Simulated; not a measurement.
# Bands of WS₂ along high-symmetry lines, by element

Two layers of WS₂, with a = 3.153 Å in the plane. Computed with PBE (a plane-wave cutoff of 1290 eV and 12 × 12 × 1 k-points). The size of the dots shows how much of each state lies on each element, as shares of the weight projected on atoms.

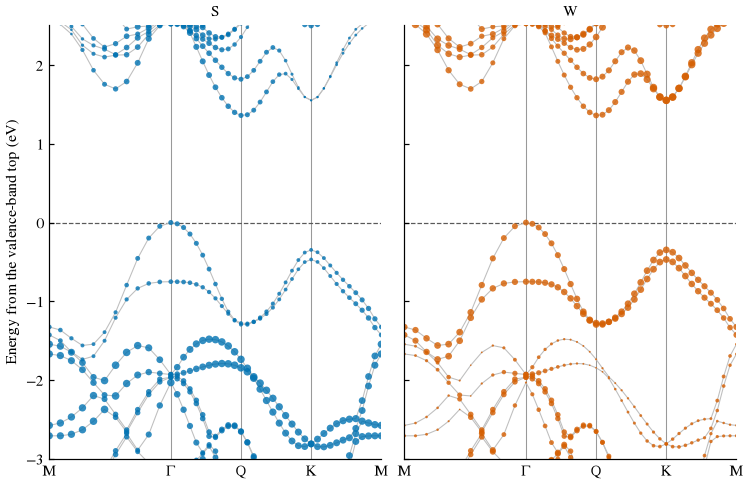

At the valence-band top, at Γ, 57 % of the weight lies on W and 43 % on S. At the conduction-band bottom, at Q, 56 % of the weight lies on W and 44 % on S. Along this path the valence-band top lies at Γ and the conduction-band bottom at Q. The gap between them is 1.36 eV and indirect; the smallest vertical gap is 1.90 eV, at K. Gaps from PBE tend to fall short of measured ones, often by a third or more. Spin–orbit coupling is left out.

Run time: 18 s on 4 threads of Intel Xeon 6975P-C (Granite Rapids), shared host (SCF and bands, PBE+D3(BJ), WS2, 6 atoms, k-mesh 12×12×1, cutoff 1290 eV).
